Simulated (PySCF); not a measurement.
# revPBE/aug-cc-pVTZ run of Cl2 (SMILES ClCl)

Aim: the energy change on altering one bond length of Cl2 at revPBE/aug-cc-pVTZ, from 2 runs. 

The results are computed with PySCF 2.14.0.

2 further runs of the same task are left out: 2 set aside as unsound or not needed. Runs told in other sessions of the task aren't counted.

## 1. Starting point

The species is Cl2 (2 atoms), meant as a singlet with charge 0. SMILES: `ClCl`. Geometry: relaxed at GFN2-xTB.

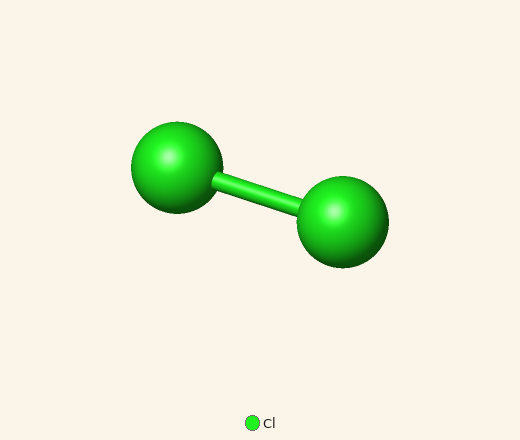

The structure, seen from a chosen angle (chlorine green).

## 2. The energy at revPBE/aug-cc-pVTZ

The input, calc.py:

```python
from pyscf import gto, dft

mol = gto.M(
    atom='''
Cl       0.859850      -0.286310       0.440860
Cl      -0.859850       0.286310      -0.440860
''',
    basis='aug-cc-pvtz',
    verbose=4,
    max_memory=1860,
    charge=0,
)

calc0 = dft.RKS(mol)
calc0.xc = 'revpbe'
calc0.conv_tol = 1e-10
calc0.grids.level = 5
calc0.kernel()
if not calc0.converged:
    calc0 = calc0.newton().run(calc0.mo_coeff, calc0.mo_occ)

energy = calc0.e_tot
print('E = %.10f Eh' % energy)
```

On the command line:

```console
OMP_NUM_THREADS=1 python calc.py
```

Log:

```text
PySCF version 2.14.0

[INPUT] num. atoms = 2
[INPUT] num. electrons = 34
[INPUT] charge = 0
[INPUT] spin (= nelec alpha-beta = 2S) = 0
[INPUT] symmetry False subgroup None
[INPUT] Mole.unit = angstrom
[INPUT] Symbol           X                Y                Z      unit          X                Y                Z       unit  Magmom
[INPUT]  1 Cl     0.859850000000  -0.286310000000   0.440860000000 AA    1.624881008207  -0.541047486724   0.833104659276 Bohr   0.0
[INPUT]  2 Cl    -0.859850000000   0.286310000000  -0.440860000000 AA   -1.624881008207   0.541047486724  -0.833104659276 Bohr   0.0

nuclear repulsion = 75.8738341510311
number of shells = 26
number of NR pGTOs = 150
number of NR cGTOs = 100
basis = aug-cc-pvtz
ecp = {}

******** <class 'pyscf.dft.rks.RKS'> ********
method = RKS
initial guess = minao
damping factor = 0
level_shift factor = 0
DIIS = <class 'pyscf.scf.diis.CDIIS'>
diis_start_cycle = 1
diis_space = 8
diis_damp = 0
SCF conv_tol = 1e-10
SCF conv_tol_grad = None
SCF max_cycles = 50
direct_scf = True
direct_scf_tol = 1e-13
XC library pyscf.dft.libxc version 7.0.0
    S. Lehtola, C. Steigemann, M. J.T. Oliveira, and M. A.L. Marques.,  SoftwareX 7, 1–5 (2018)
XC functionals = revpbe
    Y. Zhang and W. Yang.,  Phys. Rev. Lett. 80, 890 (1998)
    J. P. Perdew, K. Burke, and M. Ernzerhof.,  Phys. Rev. Lett. 77, 3865 (1996)
    J. P. Perdew, K. Burke, and M. Ernzerhof.,  Phys. Rev. Lett. 78, 1396 (1997)
radial grids:
    Treutler-Ahlrichs [JCP 102, 346 (1995); DOI:10.1063/1.469408] (M4) radial grids

becke partition: Becke, JCP 88, 2547 (1988); DOI:10.1063/1.454033
pruning grids: <function nwchem_prune>
grids dens level: 5
symmetrized grids: False
atomic radii adjust function: <function treutler_atomic_radii_adjust>
small_rho_cutoff = 0
Set gradient conv threshold to 1e-05
Initial guess from minao.
tot grids = 86096
init E= -920.372497575451
  HOMO = -0.291524851014282  LUMO = -0.163754986774336  gap/eV = 3.47680
cycle= 1 E= -920.238557862129  delta_E= 0.134  |g|= 0.131  |ddm|= 1.12
  HOMO = -0.261458565484946  LUMO = -0.157336061031523  gap/eV = 2.83332
cycle= 2 E= -920.241376397493  delta_E= -0.00282  |g|= 0.0469  |ddm|= 0.137
  HOMO = -0.270210451015205  LUMO = -0.161852524953744  gap/eV = 2.94857
cycle= 3 E= -920.241776750219  delta_E= -0.0004  |g|= 0.0248  |ddm|= 0.0481
  HOMO = -0.270236485924335  LUMO = -0.161763084801535  gap/eV = 2.95171
cycle= 4 E= -920.241920012882  delta_E= -0.000143  |g|= 0.00543  |ddm|= 0.0159
  HOMO = -0.269459788555623  LUMO = -0.160988230817618  gap/eV = 2.95166
cycle= 5 E= -920.241927199642  delta_E= -7.19e-06  |g|= 0.000284  |ddm|= 0.00357
  HOMO = -0.269514133678101  LUMO = -0.161056670814856  gap/eV = 2.95128
cycle= 6 E= -920.241927220597  delta_E= -2.1e-08  |g|= 3.24e-05  |ddm|= 0.00025
  HOMO = -0.269506461152665  LUMO = -0.16104741769977  gap/eV = 2.95132
cycle= 7 E= -920.241927220899  delta_E= -3.02e-10  |g|= 6.96e-07  |ddm|= 3.26e-05
  HOMO = -0.269506523951426  LUMO = -0.161047524855382  gap/eV = 2.95132
cycle= 8 E= -920.241927220892  delta_E= 6.37e-12  |g|= 1.81e-08  |ddm|= 5.78e-07
  HOMO = -0.269506534777366  LUMO = -0.161047535902389  gap/eV = 2.95132
Extra cycle  E= -920.241927220897  delta_E= -4.55e-12  |g|= 1.85e-08  |ddm|= 3.43e-08
converged SCF energy = -920.241927220897
E = -920.2419272209 Eh
```

Wall time 7.2 s (1 thread of Intel Xeon Platinum 8259CL at 2.50GHz (Skylake/Cascade Lake), shared host); peak memory 0.47 GiB.

## 3. The distorted shape, same level

The input, calc.py:

```python
from pyscf import gto, dft

mol = gto.Mole()
mol.atom = '''
Cl     2.112419    -0.703386     1.083074
Cl    -1.624881     0.541047    -0.833105
'''
mol.charge = 0
mol.unit = 'bohr'
mol.verbose = 3
mol.basis = 'aug-cc-pvtz'
mol.max_memory = 1860
mol.build()

mf = dft.RKS(mol)
mf.xc = 'revpbe'
mf.grids.level = 5
mf.conv_tol = 1e-10
mf.kernel()
if not mf.converged:
    mf = mf.newton().run(mf.mo_coeff, mf.mo_occ)

etot = mf.e_tot
print(f'total energy: {etot:.8f} hartree')
```

On the command line:

```console
OMP_NUM_THREADS=1 python calc.py
```

Log:

```text
converged SCF energy = -920.223729181481
total energy: -920.22372918 hartree
```

Run time: 7.5 s. Hardware: 1 thread of Intel Xeon Platinum 8259CL at 2.50GHz (Skylake/Cascade Lake), shared host; peak memory 0.47 GiB.

## 4. What came out

At revPBE/aug-cc-pVTZ:

```
                                                           quantity          value
                                          first shape: total energy  -920.24193 Eh
                                         first shape: dipole moment         0.00 D
                                           first shape: HOMO energy       -7.33 eV
                                           first shape: LUMO energy       -4.38 eV
                                         first shape: HOMO–LUMO gap        2.95 eV
                                      distorted shape: total energy  -920.22373 Eh
                                     distorted shape: dipole moment         0.00 D
                                       distorted shape: HOMO energy       -7.84 eV
                                       distorted shape: LUMO energy       -6.35 eV
                                     distorted shape: HOMO–LUMO gap        1.49 eV
energy change with the Cl1–Cl2 bond stretched from 2.016 to 2.318 Å       0.495 eV
```

With the Cl1–Cl2 bond stretched from 2.016 to 2.318 Å the energy rises by 0.50 eV (11.4 kcal/mol). The first shape isn't relaxed at this level, so the change isn't measured from a minimum.
